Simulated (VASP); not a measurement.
# BrF3: molecular dynamics, part 2 of 4

What do the atoms of BrF3 do when heated? The start is a cell from a database of measured crystal structures.

VASP 6.6.1; PBEsol; plane waves and PAW (Br, F).

So far. Step 2 (Relax the host): The run used up its steps with a largest force of 0.06 eV/Å at its last finished step, so it is continued.

## (3) Going on with the relaxation

The relaxation goes on from its last finished geometry.

The input, INCAR:

```
SYSTEM = BrF3
PREC = Accurate
ENCUT = 520
EDIFF = 1E-06
NELM = 120
ISMEAR = 0
SIGMA = 0.1
LREAL = .FALSE.
ALGO = Normal
GGA = PS
NBANDS = 36
LORBIT = 11
LWAVE = .FALSE.
LCHARG = .FALSE.
KPAR = 4
IBRION = 1
NSW = 40
ISIF = 3
EDIFFG = -0.02
POTIM = 0.3
```

The input, POSCAR:

```
BrF3
1.0
    2.7352744430     -3.8255784149      0.0000000000
    2.7352744430      3.8255784149      0.0000000000
    0.0000000000      0.0000000000      6.1539391701
Br F
2 6
Direct
    0.6604371329      0.3395628671      0.4363314126
    0.3395628671      0.6604371329      0.9363314126
    0.7611247556      0.2388752444      0.1737127091
    0.2388752444      0.7611247556      0.6737127091
    0.4285356503      0.5714643497      0.2684042539
    0.5714643497      0.4285356503      0.7684042539
    0.8740662966      0.1259337034      0.5595516245
    0.1259337034      0.8740662966      0.0595516245
```

The input, KPOINTS:

```
Automatic mesh
0
Gamma
5 5 3
0 0 0
```

The projector-augmented-wave data sets are Br and F (PBE family, release 64).

Command:

```sh
mpirun -np 4 vasp_std
```

Output:

```text
[banner, memory and clock lines left out]
running    4 mpi-ranks, on    1 nodes
 distrk:  each k-point on    1 cores,    4 groups
 distr:  one band on    1 cores,    1 groups

 POSCAR found type information on POSCAR BrF
 POSCAR found :  2 types and       8 ions
 [... a notice as in an earlier step ...]

 LDA part: xc-table for (Slater+PW92), standard interpolation
 POSCAR, INCAR and KPOINTS ok, starting setup
 FFT: planning ... GRIDC
 FFT: planning ... GRID_SOFT
 FFT: planning ... GRID
 WAVECAR not read
 entering main loop
       N       E                     dE             d eps       ncg     rms          rms(c)
DAV:   1     0.413536291804E+03    0.41354E+03   -0.31026E+04  1296   0.145E+03
DAV:   2    -0.246815794583E+01   -0.41600E+03   -0.40952E+03  1572   0.335E+02
DAV:   3    -0.282861555217E+02   -0.25818E+02   -0.25662E+02  1552   0.891E+01
DAV:   4    -0.284986032228E+02   -0.21245E+00   -0.21225E+00  1468   0.908E+00
DAV:   5    -0.285004538430E+02   -0.18506E-02   -0.18504E-02  1556   0.836E-01    0.333E+01
DAV:   6    -0.232713880329E+02    0.52291E+01   -0.13476E+01  1372   0.263E+01    0.219E+01
DAV:   7    -0.229658884101E+02    0.30550E+00   -0.22147E+00  1456   0.867E+00    0.184E+01
DAV:   8    -0.229966811414E+02   -0.30793E-01   -0.60463E-01  1408   0.552E+00    0.577E+00
DAV:   9    -0.229146592236E+02    0.82022E-01   -0.28050E-01  1360   0.354E+00    0.224E+00
DAV:  10    -0.229138178487E+02    0.84137E-03   -0.95130E-03  1576   0.607E-01    0.126E+00
DAV:  11    -0.229136974679E+02    0.12038E-03   -0.15857E-03  1380   0.254E-01    0.436E-01
DAV:  12    -0.229137145080E+02   -0.17040E-04   -0.15236E-04  1432   0.766E-02    0.224E-02
DAV:  13    -0.229137184772E+02   -0.39691E-05   -0.24379E-05  1512   0.338E-02    0.472E-02
DAV:  14    -0.229137198483E+02   -0.13712E-05   -0.24454E-06   956   0.113E-02    0.289E-02
DAV:  15    -0.229137200790E+02   -0.23070E-06   -0.38435E-07   820   0.634E-03
   1 F= -.22913720E+02 E0= -.22913720E+02  d E =-.229137E+02
 BRION: g(F)=  0.434E-03 g(S)=  0.101E-02
 bond charge predicted
       N       E                     dE             d eps       ncg     rms          rms(c)
DAV:   1    -0.229153002587E+02   -0.15804E-02   -0.15979E-01  1304   0.269E+00    0.463E-01
DAV:   2    -0.229149432942E+02    0.35696E-03   -0.33594E-03  1556   0.365E-01    0.175E-01
DAV:   3    -0.229146681431E+02    0.27515E-03   -0.21821E-04  1444   0.122E-01    0.556E-02
DAV:   4    -0.229146324904E+02    0.35653E-04   -0.64495E-05  1528   0.672E-02    0.984E-03
DAV:   5    -0.229146326517E+02   -0.16123E-06   -0.67735E-06  1348   0.178E-02
   2 F= -.22914633E+02 E0= -.22914633E+02  d E =-.912573E-03
[... from here on, the cycles between the ionic steps are left out ...]
   3 F= -.22915161E+02 E0= -.22915161E+02  d E =-.528155E-03
   4 F= -.22916231E+02 E0= -.22916231E+02  d E =-.107067E-02
   5 F= -.22917250E+02 E0= -.22917250E+02  d E =-.101893E-02
   6 F= -.22918442E+02 E0= -.22918442E+02  d E =-.119144E-02
   7 F= -.22917711E+02 E0= -.22917711E+02  d E =0.730753E-03
   8 F= -.22918193E+02 E0= -.22918193E+02  d E =-.481714E-03
   9 F= -.22917062E+02 E0= -.22917062E+02  d E =0.113049E-02
  10 F= -.22919129E+02 E0= -.22919129E+02  d E =-.206680E-02
  11 F= -.22920153E+02 E0= -.22920153E+02  d E =-.102392E-02
  12 F= -.22920222E+02 E0= -.22920222E+02  d E =-.687612E-04
  13 F= -.22920348E+02 E0= -.22920348E+02  d E =-.126296E-03
  14 F= -.22920574E+02 E0= -.22920574E+02  d E =-.225724E-03
  15 F= -.22920405E+02 E0= -.22920405E+02  d E =0.168887E-03
  16 F= -.22920538E+02 E0= -.22920538E+02  d E =-.132859E-03
  17 F= -.22920272E+02 E0= -.22920272E+02  d E =0.265914E-03
  18 F= -.22920209E+02 E0= -.22920209E+02  d E =0.631077E-04
  19 F= -.22920666E+02 E0= -.22920666E+02  d E =-.457269E-03
  20 F= -.22920049E+02 E0= -.22920049E+02  d E =0.616690E-03
  21 F= -.22920218E+02 E0= -.22920218E+02  d E =-.168450E-03
  22 F= -.22919735E+02 E0= -.22919735E+02  d E =0.482551E-03
  23 F= -.22920102E+02 E0= -.22920102E+02  d E =-.366452E-03
  24 F= -.22919465E+02 E0= -.22919465E+02  d E =0.636388E-03
  25 F= -.22919225E+02 E0= -.22919225E+02  d E =0.239911E-03
  26 F= -.22919753E+02 E0= -.22919753E+02  d E =-.527107E-03
  27 F= -.22918787E+02 E0= -.22918787E+02  d E =0.965534E-03
  28 F= -.22919939E+02 E0= -.22919939E+02  d E =-.115160E-02
  29 F= -.22921073E+02 E0= -.22921073E+02  d E =-.113401E-02
  30 F= -.22920642E+02 E0= -.22920642E+02  d E =0.430681E-03
  31 F= -.22920789E+02 E0= -.22920789E+02  d E =-.146692E-03
  32 F= -.22920544E+02 E0= -.22920544E+02  d E =0.244167E-03
  33 F= -.22920892E+02 E0= -.22920892E+02  d E =-.347800E-03
  34 F= -.22920573E+02 E0= -.22920573E+02  d E =0.319331E-03
  35 F= -.22919898E+02 E0= -.22919898E+02  d E =0.675150E-03
  36 F= -.22921449E+02 E0= -.22921449E+02  d E =-.155102E-02
  37 F= -.22923173E+02 E0= -.22923173E+02  d E =-.172435E-02
 BRION: g(F)=  0.626E-04 g(S)=  0.279E-05
 BRIONS problems: POTIM should be increased
 retain N=  1 mean eig=22.00
 eig:  22.000
 bond charge predicted
       N       E                     dE             d eps       ncg     rms          rms(c)
DAV:   1    -0.229232593798E+02   -0.86178E-04   -0.10588E-01  1296   0.216E+00    0.105E-01
DAV:   2    -0.229233682687E+02   -0.10889E-03   -0.20285E-03  1392   0.285E-01    0.541E-02
DAV:   3    -0.229233463650E+02    0.21904E-04   -0.30647E-05  1452   0.535E-02    0.243E-02
DAV:   4    -0.229233419736E+02    0.43914E-05   -0.13327E-05  1508   0.290E-02    0.623E-03
DAV:   5    -0.229233420017E+02   -0.28067E-07   -0.13493E-06   796   0.734E-03
  38 F= -.22923342E+02 E0= -.22923342E+02  d E =-.168875E-03
 BRION: g(F)=  0.503E-04 g(S)=  0.566E-05 retain N=  1 mean eig= 0.31
 eig:   0.308
 reached required accuracy - stopping structural energy minimisation
```

Run time: 3.4 min. Hardware: 4 MPI ranks of Intel Xeon 6975P-C (Granite Rapids), shared host; peak memory 1.1 GiB; 14 min of CPU time.

From OUTCAR (step 3):

```text
  LATTYP: Found a base centered orthorhombic cell.
 ALAT       =     5.4705488860
 B/A-ratio  =     1.3986086203
 C/A-ratio  =     1.1249217032

 Found     18 irreducible k-points:

   dimension x,y,z NGX =    36 NGY =   36 NGZ =   48
   dimension x,y,z NGXF=    72 NGYF=   72 NGZF=   96

   ENCUT  =  520.0 eV  38.22 Ry    6.18 a.u.   8.74  8.74 11.44*2*pi/ulx,y,z

   NELECT =      56.0000    total number of electrons

 E-fermi :  -0.4105

 k-point     1 :       0.0000    0.0000    0.0000
  band No.  band energies     occupation
    ...
     24      -3.6092      2.00000
     25      -3.3589      2.00000
     26      -2.8862      2.00000
     27      -1.5364      2.00000
     28      -1.5353      2.00000
     29       1.2359      0.00000
     30       1.5809      0.00000
     31       2.8938      0.00000
     32       3.3675      0.00000
     33       6.4408      0.00000
    ...

 k-point     2 :       0.2000   -0.0000    0.0000
  band No.  band energies     occupation
    ...
     24      -3.5935      2.00000
     25      -3.3509      2.00000
     26      -2.9456      2.00000
     27      -1.7205      2.00000
     28      -1.3542      2.00000
     29       1.3295      0.00000
     30       1.6490      0.00000
     31       2.8145      0.00000
     32       3.2900      0.00000
     33       6.9184      0.00000
    ...

  Total        0.0017615      0.0385871      0.0084543      0.0000000      0.0000000      0.0000000
  in kB        0.0214788      0.4705003      0.1030845      0.0000000      0.0000000      0.0000000
  external PRESSURE =       0.1983545 kB  Pullay stress =       0.0000000 kB

  energy-cutoff  :      520.00
  volume of cell :      131.40
      direct lattice vectors                 reciprocal lattice vectors
     2.779696202 -3.890361706  0.000000000     0.179875772 -0.128522754  0.000000000
     2.779696202  3.890361706  0.000000000     0.179875772  0.128522754  0.000000000
     0.000000000  0.000000000  6.075406605     0.000000000  0.000000000  0.164598037

 POSITION                                       TOTAL-FORCE (eV/Angst)
 -----------------------------------------------------------------------------------
      2.77970     -1.25328      2.64705         0.000000      0.004183     -0.004359
      2.77970      1.25328      5.68475         0.000000     -0.004183     -0.004359
      2.77970     -2.05420      1.04527         0.000000     -0.012569     -0.004559
      2.77970      2.05420      4.08297         0.000000      0.012569     -0.004559
      2.77970      0.53087      1.61141         0.000000     -0.014831     -0.008192
      2.77970     -0.53087      4.64911         0.000000      0.014831     -0.008192
      2.77970     -2.87099      3.43272         0.000000      0.008627      0.017111
      2.77970      2.87099      0.39501         0.000000     -0.008627      0.017111
 -----------------------------------------------------------------------------------
    total drift:                                0.000001     -0.000000     -0.001875

  FREE ENERGIE OF THE ION-ELECTRON SYSTEM (eV)
  ---------------------------------------------------
  free  energy   TOTEN  =       -22.9233420017 eV

  energy  without entropy=      -22.9233420017  energy(sigma->0) =      -22.92334200

 reached required accuracy - stopping structural energy minimisation

 total charge
# of ion       s       p       d       tot
------------------------------------------
    1        1.705   2.607   0.239   4.551
    2        1.705   2.607   0.239   4.551
    3        1.757   4.258   0.000   6.015
    4        1.757   4.258   0.000   6.015
    5        1.749   4.270   0.000   6.019
    6        1.749   4.270   0.000   6.019
    7        1.756   4.256   0.000   6.013
    8        1.756   4.256   0.000   6.013
--------------------------------------------------
tot         13.934  30.783   0.478  45.195

[... 3 parts as in an earlier step ...]

[... 7 further parts left out ...]
```

CONTCAR:

```
BrF3
   1.00000000000000
     2.7796962016574609   -3.8903617059191462    0.0000000000000000
     2.7796962016574609    3.8903617059191462    0.0000000000000000
     0.0000000000000000    0.0000000000000000    6.0754066046959281
  Br              F
     2     6
Direct
     0.6610749410664037    0.3389250589335936    0.4356984581962196
     0.3389250589335936    0.6610749410664037    0.9356984581962208
     0.7640108545287783    0.2359891454712186    0.1720488618805622
     0.2359891454712186    0.7640108545287783    0.6720488618805633
     0.4317706602286966    0.5682293397713035    0.2652342846093707
     0.5682293397713034    0.4317706602286966    0.7652342846093754
     0.8689871557960143    0.1310128442039854    0.5650183954138505
     0.1310128442039854    0.8689871557960143    0.0650183954138486
```

The gap is read on the k-mesh alone, so it is an upper bound where the band edges lie off the mesh. The PAW data sets were made with PBE, which is usual practice but a small mismatch for other functionals. The run keeps the 4 symmetry operations of its start, so it cannot find a distortion of lower symmetry.

Step by step (22 of 38):

```
step  energy less that of the first step (eV)  largest force (eV/Å)  pressure (GPa)  volume (Å³)
   1                                   0.0000                0.0609           -0.06       128.79
   3                                  -0.0014                0.0532            0.05       128.90
   5                                  -0.0035                0.0419            0.09       129.50
   6                                  -0.0047                0.0434            0.11       130.01
   8                                  -0.0045                0.0404            0.06       129.89
  10                                  -0.0054                0.0377            0.07       130.28
  12                                  -0.0065                0.0329            0.02       130.81
  13                                  -0.0066                0.0315            0.01       130.83
  15                                  -0.0067                0.0316            0.01       130.84
  17                                  -0.0066                0.0327            0.02       130.82
  19                                  -0.0069                0.0308            0.00       130.88
  20                                  -0.0063                0.0311            0.02       130.80
  22                                  -0.0060                0.0320            0.02       130.76
  24                                  -0.0057                0.0331            0.01       130.73
  26                                  -0.0060                0.0304            0.03       130.76
  27                                  -0.0051                0.0326            0.01       130.66
  29                                  -0.0074                0.0272            0.05       130.90
  31                                  -0.0071                0.0274            0.02       130.90
  33                                  -0.0072                0.0274            0.01       130.92
  34                                  -0.0069                0.0289            0.02       130.86
  36                                  -0.0077                0.0250            0.03       131.00
  38                                  -0.0096                0.0192            0.02       131.40
```

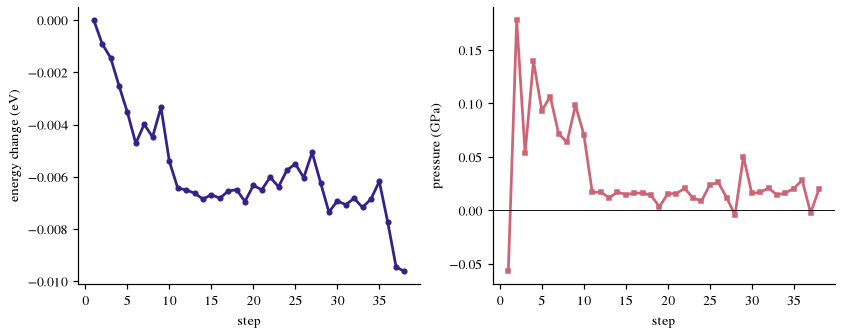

Energy and pressure along the relaxation.

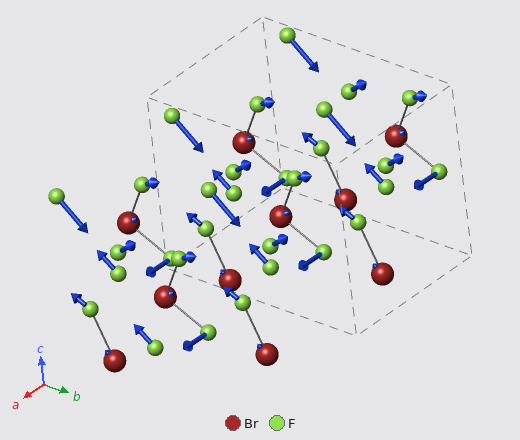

Displacements in the relaxation, exaggerated, measured against the changing cell; the longest in the cell stands for 0.05 Å. Bonds to atoms that aren't drawn are left out. 2×1×1 conventional cells are drawn. Some periodic images of atoms are drawn too.

```
conventional cell, symmetrised  before  after  change
                         a (Å)   5.471  5.559  +1.6 %
                         b (Å)   7.651  7.781  +1.7 %
                         c (Å)   6.154  6.075  -1.3 %
              volume (Å³/atom)   16.10  16.42  +2.0 %
```

The atoms that moved most (Å, as changes of fractional coordinates times the final cell):

```
atom     dx      dy      dz  length
  F7  0.000   0.040   0.033   0.052
  F8  0.000  -0.040   0.033   0.052
  F5  0.000  -0.025  -0.019   0.032
  F6  0.000   0.025  -0.019   0.032
  F4  0.000   0.022  -0.010   0.025
  F3  0.000  -0.022  -0.010   0.025
 Br1  0.000  -0.005  -0.004   0.006
 Br2  0.000   0.005  -0.004   0.006
```

Final coordinates:

```xyz
8
Lattice="2.7797 -3.8904 0.0000 2.7797 3.8904 0.0000 0.0000 0.0000 6.0754" Properties=species:S:1:pos:R:3 pbc="T T T"
Br    2.7797   -1.2533    2.6470
Br    2.7797    1.2533    5.6847
F     2.7797   -2.0542    1.0453
F     2.7797    2.0542    4.0830
F     2.7797    0.5309    1.6114
F     2.7797   -0.5309    4.6491
F     2.7797   -2.8710    3.4327
F     2.7797    2.8710    0.3950
```

A gap read on the k-mesh alone can miss the band edges.

Numbers from this step:

* electronic cycles: 237
* electrons: 56
* free energy (TOTEN): -22.92 eV
* Fermi energy: -0.4105 eV
* metallic: no
* gap on the k-mesh: 2.125 eV
* least direct gap on the k-mesh: 2.362 eV

The run ended after 38 ionic steps, 0.010 eV below its first step, once forces and stress met EDIFFG = -0.02.

(Part 2 of 4 ends here.)

[Lines on the potential files, build, host, timing and source positions are cut from VASP's logs without a mark.]

[Logs are printed without paths, hosts, clocks, repeated set-up lines and the standing remarks that a program may print on its own settings, such as how far it seeks lower states.]

[Hosts, paths, dates, database ids (printed as entryN), source tags and the programs' standing remarks are cut or masked in the printed files.]

[Runs that stopped without an error message from VASP are left out.]
